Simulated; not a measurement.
**HBrO (triplet): one geometry, many settings at distance Br1–H2 along a hydrogen transfer = 1.421 Å**

What do other methods and options give for HBrO (triplet) at this geometry, and how long do they take?

Computed with an electronic-structure code, Gaussian basis. Level: the settings change from run to run.

8 further runs of the same task are left out: 1 for a mislabelled method, 4 that didn't finish, 3 set aside as unsound or not needed.

## Step 1: The geometry

The geometry derives from fragments relaxed apart (PBE0/def2-TZVP) and kept rigid, so it is no stationary point. A hydrogen atom is moved between rigid fragments. No spin-orbit coupling is included. The filled d shell of Br may be among the frozen orbitals whatever the setting's name suggests; the logs give the count.

3 atoms, charge 0, spin multiplicity 3.

Atoms are counted from 1 here; the program's logs count them from 0.

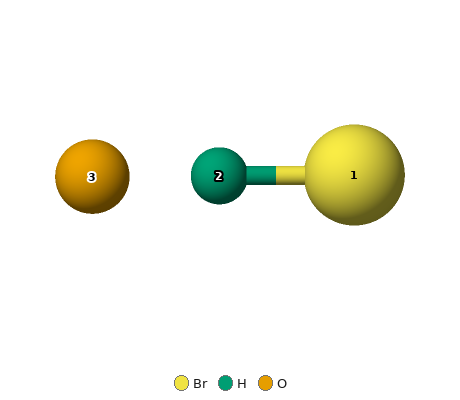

The structure; bromine yellow, hydrogen teal, oxygen amber; atoms are numbered from 1 in the order of the file.

## Step 2: MP2 on UHF/cc-pVDZ

Input file in.yaml:

```yaml
crystal:
  periodic: [false, false, false]
  atoms:
    - {symbol: Br, position_ang: [0.000000, 0.000000, -1.392867]}
    - {symbol: H, position_ang: [0.000000, 0.000000, 0.027733]}
    - {symbol: O, position_ang: [0.000000, 0.000000, 1.365133]}
basis:
  gaussian: {orbitals: cc-pVDZ, point_charges: [{charge: -1.00, position_ang: [4.976, -0.991, 0.210]}]}
magnetization: {spin_polarized: true, initial_magnetization: 2}
correlation: {method: mp2, electrons: outside_noble_gas}
accuracy: high
scf: {lower_state_search: full}
output: {forces: true}
```

Launch:

```sh
$ dft run in.yaml --threads 1 --pin off --events-out ev --progress --plain --max-ram 2393MiB
```

The program printed:

```text
Functional definition: HF
  name "HF"
  cite "Fock, Z. Phys. 61, 126 (1930) doi:10.1007/BF01340294"
  parent pbe
  exchange = exact_x
  correlation = 0
817 factors; integrals over basis functions are off by at most 4.6e-9 eV
mean field evaluation 1: about -72044.6087 eV, gradient 1.6e1 eV
mean field evaluation 2: about -72044.6242 eV, gradient 1.6e1 eV
mean field evaluation 4: about -72048.0195 eV, gradient 4.6e0 eV
mean field evaluation 8: about -72048.3465 eV, gradient 1.2e-1 eV
mean field evaluation 16: about -72048.3470 eV, gradient 1.4e-6 eV
mean field evaluation 32: about -72048.3303 eV, gradient 7.5e-2 eV
mean field evaluation 64: about -72048.3468 eV, gradient 2.0e-8 eV
mean field evaluation 96: about -72048.3126 eV, gradient 2.8e-2 eV
mean field evaluation 128: about -72048.3470 eV, gradient 4.7e-6 eV
mean field evaluation 160: about -72033.3280 eV, gradient 5.6e0 eV
mean field -72048.34704769 eV, -2647.7279178791 hartree, gradient 2.8e-8 eV, S^2 2.023921; 11 other end points of the search recorded, 0 dependent functions left out
15 core orbitals not correlated: weight in the atoms' cores, before any rotation towards them, 1.000 or more for the frozen orbitals, at most 0.000 for the correlated occupied ones
reference -72048.34704769 eV, -2647.7279178791 hartree; 8, 6 occupied and 23, 25 virtual orbitals, 817 factors
second order -6.53129406 eV of doubles, -0.00000000 eV of singles
the calculation of the forces begins
Total energy: -72054.87834176 eV, -2647.9679385089 hartree
Atom 0 at     0.000000     0.000000    -1.392867 Å, force    -0.099660     0.019848    -1.597331 eV/Å
Atom 1 at     0.000000     0.000000     0.027733 Å, force     0.116663    -0.023234     0.113406 eV/Å
Atom 2 at     0.000000     0.000000     1.365133 Å, force     0.007692    -0.001532     1.454310 eV/Å
Dipole moment:     0.058735    -0.011697     0.225672 e Å
```

Run time: 4.5 s. Hardware: 1 thread of Arm Neoverse V2, shared host.

From the report: ⟨S²⟩ of the determinant 2.024 (pure triplet: 2.00).

## Step 3: CCSD on UHF/6-31G

Input file in.yaml:

```yaml
crystal:
  periodic: [false, false, false]
  atoms:
    - {symbol: Br, position_ang: [0.000000, 0.000000, -1.392867]}
    - {symbol: H, position_ang: [0.000000, 0.000000, 0.027733]}
    - {symbol: O, position_ang: [0.000000, 0.000000, 1.365133]}
basis:
  gaussian: {orbitals: 6-31G}
magnetization: {spin_polarized: true, initial_magnetization: 2}
correlation: {method: ccsd, electrons: outside_noble_gas}
```

Same command.

The program printed, cut to the lines that bear on the results:

```text
Functional definition: HF
  name "HF"
  cite "Fock, Z. Phys. 61, 126 (1930) doi:10.1007/BF01340294"
  parent pbe
[...]
366 factors; integrals over basis functions are off by at most 6.0e-4 eV
[...]
mean field -72038.58061137 eV, -2647.3690079643 hartree, gradient 1.9e-6 eV, S^2 2.024905; 7 other end points of the search recorded, 0 dependent functions left out
determinant -72038.58061137 eV, -2647.3690079643 hartree, with singles and doubles -72041.87574372 eV, -2647.4901018446 hartree
determinant -72038.46095316 eV, -2647.3646106062 hartree, with singles and doubles -72041.53047869 eV, -2647.4774135887 hartree
determinant -72035.74808448 eV, -2647.2649145209 hartree, with singles and doubles -72039.53786607 eV, -2647.4041864257 hartree
determinant -72038.58061137 eV, -2647.3690079643 hartree, with singles and doubles -72041.90899527 eV, -2647.4913238166 hartree
determinant -72038.46095316 eV, -2647.3646106062 hartree, with singles and doubles -72041.56843469 eV, -2647.4788084459 hartree
15 core orbitals not correlated: weight in the atoms' cores, before any rotation towards them, 1.000 or more for the frozen orbitals, at most 0.000 for the correlated occupied ones
reference -72038.58061137 eV, -2647.3690079643 hartree; 8, 6 occupied and 17, 19 virtual orbitals, 366 factors
second order -2.77660123 eV of doubles, -0.00000000 eV of singles
cycle   1  -3.32838331 eV  change    5.9e-7 eV  update   2.1e-6
Total energy: -72041.90899469 eV, -2647.4913237950 hartree
```

Run time: 3.5 s. Hardware: 1 thread of Arm Neoverse V2, shared host.

From the report: ⟨S²⟩ of the determinant 2.025 (pure triplet: 2.00); correlation -3.3284 eV; T1 0.018; largest double amplitude 0.07.

## Step 4: NEVPT2(2,7)/cc-pVDZ

Input file in.yaml:

```yaml
crystal:
  periodic: [false, false, false]
  atoms:
    - {symbol: Br, position_ang: [0.000000, 0.000000, -1.392867]}
    - {symbol: H, position_ang: [0.000000, 0.000000, 0.027733]}
    - {symbol: O, position_ang: [0.000000, 0.000000, 1.365133]}
basis:
  gaussian: {orbitals: cc-pVDZ}
magnetization: {spin_polarized: false, initial_magnetization: 2}
correlation: {method: sc_nevpt2, electrons: valence, active_space: {window: {electrons: 2, orbitals: 7}}}
scf: {lower_state_search: off}
```

The command is unchanged.

The program printed, cut to the lines that bear on the results:

```text
Functional definition: HF
  name "HF"
  cite "Fock, Z. Phys. 61, 126 (1930) doi:10.1007/BF01340294"
  parent pbe
[...]
488 factors; integrals over basis functions are off by at most 1.4e-3 eV
[...]
mean field -72048.07950532 eV, -2647.7180858781 hartree, gradient 7.2e-6 eV, S^2 2.000000; 0 other end points of the search recorded, 0 dependent functions left out
reference -72048.07950532 eV, -2647.7180858781 hartree; 23, 21 occupied and 23, 25 virtual orbitals, 488 factors
state -72048.32385525 eV, -2647.7270655725 hartree
state -72048.32385525 eV, -2647.7270655725 hartree; corrected -72055.09040147 eV, -2647.9757315597 hartree
WARN: 1 active orbitals are nearly empty or full. The corrections depend on them more than the energy does, and are more stable in an active space without them
Total energy: -72055.09040147 eV, -2647.9757315597 hartree
Checks for a lower state left out: stability, starts, cluster_reference, orbital_swaps, neighbouring_geometries, increment
```

Run time: 8.5 s. Hardware: 1 thread of Arm Neoverse V2, shared host.

From the report: 12 determinants; active occupations 1.00, 1.00, 0.00, 0.00, 0.00, 0.00, 0.00. The report marks this result as in doubt.

## Step 5: CCSD(T) on ROHF/def2-SVPD

Input file in.yaml:

```yaml
crystal:
  periodic: [false, false, false]
  atoms:
    - {symbol: Br, position_ang: [0.000000, 0.000000, -1.392867]}
    - {symbol: H, position_ang: [0.000000, 0.000000, 0.027733]}
    - {symbol: O, position_ang: [0.000000, 0.000000, 1.365133]}
basis:
  gaussian: {orbitals: def2-SVPD}
magnetization: {spin_polarized: false, initial_magnetization: 2}
correlation: {method: ccsd_t, electrons: outside_noble_gas, diis_vectors: 2}
scf: {lower_state_search: full}
output: {forces: true}
```

Launched as before.

The program printed, cut to the lines that bear on the results:

```text
Functional definition: HF
  name "HF"
  cite "Fock, Z. Phys. 61, 126 (1930) doi:10.1007/BF01340294"
  parent pbe
[...]
693 factors; integrals over basis functions are off by at most 1.2e-3 eV
[...]
mean field -72038.62133163 eV, -2647.3705044060 hartree, gradient 9.7e-7 eV, S^2 2.000000; 20 other end points of the search recorded, 0 dependent functions left out
[...]
determinant -72038.62133163 eV, -2647.3705044060 hartree, with singles and doubles -72046.52011685 eV, -2647.6607794091 hartree
determinant -72038.55015417 eV, -2647.3678886825 hartree, with singles and doubles -72046.74546671 eV, -2647.6690608637 hartree
determinant -72036.27144183 eV, -2647.2841475487 hartree, with singles and doubles -72044.93088685 eV, -2647.6023762838 hartree
determinant -72036.16340895 eV, -2647.2801774135 hartree, with singles and doubles -72044.82906713 eV, -2647.5986344780 hartree
[...]
15 core orbitals not correlated: weight in the atoms' cores, before any rotation towards them, 1.000 or more for the frozen orbitals, at most 0.000 for the correlated occupied ones
reference -72038.55015417 eV, -2647.3678886825 hartree; 8, 6 occupied and 49, 51 virtual orbitals, 693 factors
second order -7.13239121 eV of doubles, -0.14610256 eV of singles
cycle   1  -8.22289306 eV  change    2.2e-6 eV  update   4.0e-6
[...]
cycle   3  -8.22289001 eV  change    1.7e-6 eV  update   1.7e-6
perturbative correction -0.20213245 eV, -0.0074282306 hartree
[...]
Total energy: -72046.97517663 eV, -2647.6775025475 hartree
Atom 0 at     0.000000     0.000000    -1.392867 Å, force    -0.000000     0.000000    -1.890933 eV/Å
Atom 1 at     0.000000     0.000000     0.027733 Å, force     0.000000     0.000000     0.797225 eV/Å
Atom 2 at     0.000000     0.000000     1.365133 Å, force     0.000000    -0.000000     1.093708 eV/Å
Dipole moment:     0.000000     0.000000     0.079121 e Å
```

It took 36 s on 1 thread of Arm Neoverse V2, shared host; peak memory 0.33 GiB.

From the report: correlation -8.4250 eV; T1 0.033; largest double amplitude 0.04.

## Step 6: All runs side by side

 † marks a result that the program doubts.

| level | correlated | functions | energy (eV) | time |
| --- | --- | --- | --- | --- |
| MP2 on UHF/cc-pVDZ (beside a point charge) | outside noble gas | 46 | -72054.8783 | 4.5 s |
| CCSD on UHF/6-31G | outside noble gas | 40 | -72041.9090 | 3.5 s |
| NEVPT2(2,7)/cc-pVDZ † | valence | 46 | -72055.0904 | 8.5 s |
| CCSD(T) on ROHF/def2-SVPD | outside noble gas | 72 | -72046.9752 | 36 s |

## Step 7: What came out

| quantity | value |
| --- | --- |
| runs | 4 |
| quickest | CCSD on UHF/6-31G, 3.5 s |
| slowest | CCSD(T) on ROHF/def2-SVPD, 36 s |

In words: Total energies in different bases, with other cores or another treatment of relativity can't be set against each other. CCSD(T) on ROHF/def2-SVPD took 10 times as long as CCSD on UHF/6-31G; the jobs differ in more than the method.
